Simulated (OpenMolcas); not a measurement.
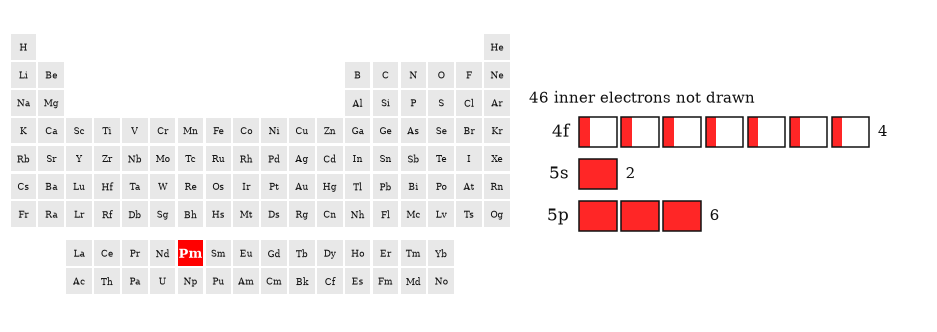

Left, the place of promethium in the periodic table; right, the outer shells of the leading configuration of the lowest level: a box for each of the 2l + 1 orbitals, shaded by the share of the shell that is filled, with the electron count at the right.

Pm³⁺: multiconfigurational calculation (part 1 of 2)

System: Pm³⁺, among 6 point charges of −1 e at 2.45 Å, tetragonal octahedron (D4h), axial distortion 1.01, whose field is part of the energies.
Method: state-averaged CASSCF, active space 4 electrons in the shell 4f, basis ANO-RCC-VDZP, DKH2 scalar Hamiltonian, spin-orbit coupling by RASSI with atomic mean-field integrals (OpenMolcas).

## Input
```
&GATEWAY
Coord
1

Pm 0.0 0.0 0.0
Basis=ANO-RCC-VDZP
Group=XYZ
NoMove
AngMom=0.0 0.0 0.0
AMFI
XField
3 Angstrom 0
2.450000 0.000000 0.000000 -1.000000
0.000000 2.450000 0.000000 -1.000000
0.000000 0.000000 2.474500 -1.000000
&SEWARD
&RASSCF
FileOrb=start.orb
Symmetry=1
Spin=5
nActEl=4 0 0
Inactive=15 12
Ras2=0 7
CIRoot=35 35 1
SDav=35
CIMx=300
Iter=120 100
PrWF=0.3
OrbListing=Nothing
MaxOrb=0
>>> COPY $Project.JobIph JOB001
&RASSCF
FileOrb=start.orb
Symmetry=1
Spin=3
nActEl=4 0 0
Inactive=15 12
Ras2=0 7
CIRoot=162 162 1
SDav=210
CIMx=300
Iter=120 100
PrWF=0.3
OrbListing=Nothing
MaxOrb=0
CIOnly
>>> COPY $Project.JobIph JOB002
&RASSCF
FileOrb=start.orb
Symmetry=1
Spin=1
nActEl=4 0 0
Inactive=15 12
Ras2=0 7
CIRoot=162 162 1
SDav=196
CIMx=300
Iter=120 100
PrWF=0.3
OrbListing=Nothing
MaxOrb=0
CIOnly
>>> COPY $Project.JobIph JOB003
&RASSI
NrOfJobIphs=3 33 106 31
1 2 3 4 5 6 7 8 9 10 11 12 13 14 15 16 17 18 19 20 21 22 23 24 25 26 27
28 29 30 31 32 33
1 2 3 4 5 6 7 8 9 10 11 12 13 14 15 16 17 18 19 20 21 22 23 24 25 26 27
28 29 30 31 32 33 34 35 36 37 38 39 40 41 42 43 44 45 46 47 48 49 50 51
52 53 54 55 56 57 58 59 60 61 62 63 64 65 66 67 68 69 70 71 72 73 74 75
76 77 78 79 80 81 82 83 84 85 86 87 88 89 90 91 92 93 94 95 96 97 98 99
100 101 102 103 104 105 106
1 2 3 4 5 6 7 8 9 10 11 12 13 14 15 16 17 18 19 20 21 22 23 24 25 26 27
28 29 30 31
IphNames
JOB001
JOB002
JOB003
EJob
SpinOrbit
DIPRint=1.0
SOCoupling=1000.0
Subsets=2
Property=9
'ANGMOM' 1 'ANGMOM' 2 'ANGMOM' 3 'MLTPL  1' 1 'MLTPL  1' 2 'MLTPL  1' 3
'AMFI' 1 'AMFI' 2 'AMFI' 3
SOProperty=3
'ANGMOM' 1 'ANGMOM' 2 'ANGMOM' 3
```

The file start.orb holds starting orbitals from an earlier step. A driver script formed the levels outside the program, from RASSI's spin-orbit matrix and the active-space energies, averaged over the components of each term or state.

Command:
```bash
OMP_NUM_THREADS=1 MOLCAS_MEM=2252 MOLCAS_PROJECT=a pymolcas a.inp > a.log  # once for each step of the input, in one work folder
```

## The program's output (extracts)
```
--- SEWARD ---
Basis set label: PM.ANO-RCC...7S6P4D2F1G.

      Electronic valence basis set:
      ------------------
      Associated Effective Charge  61.000000 au
      Associated Actual Charge     61.000000 au
      Nuclear Model: Point charge

      Shell  nPrim  nBasis  Cartesian Spherical Contaminant
         s      25       7        X
         p      22       6        X
         d      15       4                 X
         f      11       2                 X
         g       4       1                 X
                  Relativistic Douglas-Kroll-Hess integrals:
                    - DKH order of Hamiltonian: 2
                    - DKH order of Properties : 0
                  Atomic mean-field integrals
--- RASSCF ---
Wave function specifications:
      -----------------------------

      Number of closed shell electrons          54
      Number of electrons in active shells       4
      Max number of holes in RAS1 space          0
      Max nr of electrons in RAS3 space          0
      Number of inactive orbitals               27
      Number of active orbitals                  7
      Number of secondary orbitals              34
      Spin quantum number                      2.0
      State symmetry                             1
Orbital specifications:
      -----------------------

      Symmetry species                           1   2
                                                ag  au
      Frozen orbitals                            0   0
      Inactive orbitals                         15  12
      Active orbitals                            0   7
      RAS1 orbitals                              0   0
      RAS2 orbitals                              0   7
      RAS3 orbitals                              0   0
      Secondary orbitals                        21  13
      Deleted orbitals                           0   0
      Number of basis functions                 36  32
      Number of CSFs                            35
      Number of root(s) required                35
      Iter CI   SX   CI       RASSCF       Energy    max ROT     max BLB   max BLB  Level Ln srch  Step   QN
          iter iter root      energy       change     param      element    value   shift minimum  type update
 Nr of preliminary CI iterations:   1
      Total energies have been shifted. Add               -10000.00 au
        1   1    7    0   -14.55945042    0.00E+00  -1.05E-01*  10  23 2 -2.86E-01*  0.05   0.00    SX    NO
        2   1    8    0   -14.67250899   -1.13E-01* -6.29E-02   13  21 1 -1.29E-01*  0.46   0.00    SX    NO
        3   1    7    0   -14.69836234   -2.59E-02* -2.57E-02   12  20 1  5.51E-02*  0.27   0.00    SX    NO
        4   1    7    0   -14.70241977   -4.06E-03*  1.45E-02   10  18 1 -2.76E-02*  0.36   0.00    SX    NO
        5   1    7    0   -14.70359206   -1.17E-03* -4.53E-03   12  20 1  1.41E-02*  0.31   0.67    QN   YES
        6   1    6    0   -14.70396963   -3.78E-04* -2.54E-04   10  20 2  4.06E-04*  0.33   1.01    QN   YES
        7   1    5    0   -14.70396996   -3.34E-07* -1.20E-04   10  20 2  1.09E-04*  0.33   1.06    QN   YES
        8   1    5    0   -14.70397000   -3.90E-08*  2.77E-05    9  25 2 -3.85E-05   0.33   0.89    QN   YES
        9   1    4    0   -14.70397001   -3.11E-09   4.05E-06   12  16 2  7.04E-06   0.33   1.11    QN   YES
      Convergence after  9 iterations
       10   1    4    0   -14.70397001   -1.36E-10   4.05E-06   12  16 2  2.23E-06   0.33   1.11    QN   YES
      Natural orbitals and occupation numbers for root  1
      sym 2:   0.498078   0.796520   0.566582   0.501504   0.498078   0.572657   0.566582
      Natural orbitals and occupation numbers for root  2
      sym 2:   0.615880   0.754487   0.543513   0.384600   0.728869   0.464743   0.507908
      Natural orbitals and occupation numbers for root  3
      sym 2:   0.507908   0.728869   0.754487   0.384599   0.615880   0.464743   0.543513
::    RASSCF root number  1 Total energy: -10014.77358299
::    RASSCF root number  2 Total energy: -10014.77348399
::    RASSCF root number  3 Total energy: -10014.77348399
::    RASSCF root number  4 Total energy: -10014.77348376
::    RASSCF root number  5 Total energy: -10014.77341073
::    RASSCF root number  6 Total energy: -10014.77341073
::    RASSCF root number  7 Total energy: -10014.77339407
::    RASSCF root number  8 Total energy: -10014.77285177
::    RASSCF root number  9 Total energy: -10014.77285169
::    RASSCF root number 10 Total energy: -10014.77277353
::    RASSCF root number 11 Total energy: -10014.77277012
::    RASSCF root number 12 Total energy: -10014.77277012
::    RASSCF root number 13 Total energy: -10014.77276694
::    RASSCF root number 14 Total energy: -10014.70465706
::    RASSCF root number 15 Total energy: -10014.70413260
::    RASSCF root number 16 Total energy: -10014.70413260
::    RASSCF root number 17 Total energy: -10014.70411887
::    RASSCF root number 18 Total energy: -10014.70399933
::    RASSCF root number 19 Total energy: -10014.70363093
::    RASSCF root number 20 Total energy: -10014.70355940
::    RASSCF root number 21 Total energy: -10014.70355940
::    RASSCF root number 22 Total energy: -10014.66531044
::    RASSCF root number 23 Total energy: -10014.66484955
::    RASSCF root number 24 Total energy: -10014.66484955
::    RASSCF root number 25 Total energy: -10014.66484214
::    RASSCF root number 26 Total energy: -10014.66451280
::    RASSCF root number 27 Total energy: -10014.66448361
::    RASSCF root number 28 Total energy: -10014.66367337
::    RASSCF root number 29 Total energy: -10014.66367337
::    RASSCF root number 30 Total energy: -10014.66367203
--- RASSCF ---
Wave function specifications:
      -----------------------------

      Number of closed shell electrons          54
      Number of electrons in active shells       4
      Max number of holes in RAS1 space          0
      Max nr of electrons in RAS3 space          0
      Number of inactive orbitals               27
      Number of active orbitals                  7
      Number of secondary orbitals              34
      Spin quantum number                      1.0
      State symmetry                             1
Orbital specifications:
      -----------------------

      Symmetry species                           1   2
                                                ag  au
      Frozen orbitals                            0   0
      Inactive orbitals                         15  12
      Active orbitals                            0   7
      RAS1 orbitals                              0   0
      RAS2 orbitals                              0   7
      RAS3 orbitals                              0   0
      Secondary orbitals                        21  13
      Deleted orbitals                           0   0
      Number of basis functions                 36  32
      Number of CSFs                           210
      Number of root(s) required               162
      Iter CI   SX   CI       RASSCF       Energy    max ROT     max BLB   max BLB  Level Ln srch  Step   QN
          iter iter root      energy       change     param      element    value   shift minimum  type update
 Nr of preliminary CI iterations:   1
        1   1    0    0-10014.60980537    0.00E+00   0.00E+00   13  26 2 -7.35E-03*  0.00   0.00    SX    NO
      Natural orbitals and occupation numbers for root  1
      sym 2:   0.549975   0.602181   0.583365   0.546135   0.602181   0.566187   0.549975
      Natural orbitals and occupation numbers for root  2
      sym 2:   0.533378   0.592276   0.586304   0.536854   0.562160   0.601493   0.587536
      Natural orbitals and occupation numbers for root  3
      sym 2:   0.592276   0.586304   0.562160   0.536854   0.587536   0.601493   0.533378
::    RASSCF root number  1 Total energy: -10014.69071847
::    RASSCF root number  2 Total energy: -10014.69071158
::    RASSCF root number  3 Total energy: -10014.69071158
::    RASSCF root number  4 Total energy: -10014.69069942
::    RASSCF root number  5 Total energy: -10014.69067956
::    RASSCF root number  6 Total energy: -10014.69067956
::    RASSCF root number  7 Total energy: -10014.69059072
::    RASSCF root number  8 Total energy: -10014.69055000
::    RASSCF root number  9 Total energy: -10014.69055000
::    RASSCF root number 10 Total energy: -10014.69053670
::    RASSCF root number 11 Total energy: -10014.69052624
::    RASSCF root number 12 Total energy: -10014.69052190
::    RASSCF root number 13 Total energy: -10014.69050106
::    RASSCF root number 14 Total energy: -10014.69049644
::    RASSCF root number 15 Total energy: -10014.69049644
::    RASSCF root number 16 Total energy: -10014.66818660
::    RASSCF root number 17 Total energy: -10014.66816184
::    RASSCF root number 18 Total energy: -10014.66816184
::    RASSCF root number 19 Total energy: -10014.66807309
::    RASSCF root number 20 Total energy: -10014.66803289
::    RASSCF root number 21 Total energy: -10014.66732098
::    RASSCF root number 22 Total energy: -10014.66732098
::    RASSCF root number 23 Total energy: -10014.66725694
::    RASSCF root number 24 Total energy: -10014.66704490
::    RASSCF root number 25 Total energy: -10014.66704490
::    RASSCF root number 26 Total energy: -10014.66699615
::    RASSCF root number 27 Total energy: -10014.65931665
::    RASSCF root number 28 Total energy: -10014.65931665
::    RASSCF root number 29 Total energy: -10014.65930230
::    RASSCF root number 30 Total energy: -10014.65902442
--- RASSCF ---
Wave function specifications:
      -----------------------------

      Number of closed shell electrons          54
      Number of electrons in active shells       4
      Max number of holes in RAS1 space          0
      Max nr of electrons in RAS3 space          0
      Number of inactive orbitals               27
      Number of active orbitals                  7
      Number of secondary orbitals              34
      Spin quantum number                      0.0
      State symmetry                             1
Orbital specifications:
      -----------------------

      Symmetry species                           1   2
                                                ag  au
      Frozen orbitals                            0   0
      Inactive orbitals                         15  12
      Active orbitals                            0   7
      RAS1 orbitals                              0   0
      RAS2 orbitals                              0   7
      RAS3 orbitals                              0   0
      Secondary orbitals                        21  13
      Deleted orbitals                           0   0
      Number of basis functions                 36  32
      Number of CSFs                           196
      Number of root(s) required               162
      Iter CI   SX   CI       RASSCF       Energy    max ROT     max BLB   max BLB  Level Ln srch  Step   QN
          iter iter root      energy       change     param      element    value   shift minimum  type update
 Nr of preliminary CI iterations:   1
        1   1    0    0-10014.53998953    0.00E+00   0.00E+00   17  30 2 -1.29E-02*  0.00   0.00    SX    NO
      Natural orbitals and occupation numbers for root  1
      sym 2:   0.334646   0.288309   0.743212   0.656554   0.334645   0.899422   0.743212
      Natural orbitals and occupation numbers for root  2
      sym 2:   0.867827   0.307524   0.616602   0.676489   0.225767   0.803946   0.501847
      Natural orbitals and occupation numbers for root  3
      sym 2:   0.225767   0.307524   0.676489   0.501847   0.803946   0.867827   0.616602
::    RASSCF root number  1 Total energy: -10014.64022948
::    RASSCF root number  2 Total energy: -10014.64021886
::    RASSCF root number  3 Total energy: -10014.64021886
::    RASSCF root number  4 Total energy: -10014.64020963
::    RASSCF root number  5 Total energy: -10014.64020171
::    RASSCF root number  6 Total energy: -10014.64019971
::    RASSCF root number  7 Total energy: -10014.64019971
::    RASSCF root number  8 Total energy: -10014.64019867
::    RASSCF root number  9 Total energy: -10014.64013884
::    RASSCF root number 10 Total energy: -10014.64011618
::    RASSCF root number 11 Total energy: -10014.64011618
::    RASSCF root number 12 Total energy: -10014.64008638
::    RASSCF root number 13 Total energy: -10014.64006271
::    RASSCF root number 14 Total energy: -10014.64001977
::    RASSCF root number 15 Total energy: -10014.64001977
::    RASSCF root number 16 Total energy: -10014.63999842
::    RASSCF root number 17 Total energy: -10014.63999800
::    RASSCF root number 18 Total energy: -10014.62525172
::    RASSCF root number 19 Total energy: -10014.62520209
::    RASSCF root number 20 Total energy: -10014.62503222
::    RASSCF root number 21 Total energy: -10014.62500202
::    RASSCF root number 22 Total energy: -10014.62500202
::    RASSCF root number 23 Total energy: -10014.61453105
::    RASSCF root number 24 Total energy: -10014.61453105
::    RASSCF root number 25 Total energy: -10014.61450185
::    RASSCF root number 26 Total energy: -10014.61340083
::    RASSCF root number 27 Total energy: -10014.61331995
::    RASSCF root number 28 Total energy: -10014.61301452
::    RASSCF root number 29 Total energy: -10014.61289396
::    RASSCF root number 30 Total energy: -10014.61289396
```

(Continued in part 2.) Outcome of the run: converged.

The OpenMolcas run behind this took 66 s on one thread (processor not recorded).
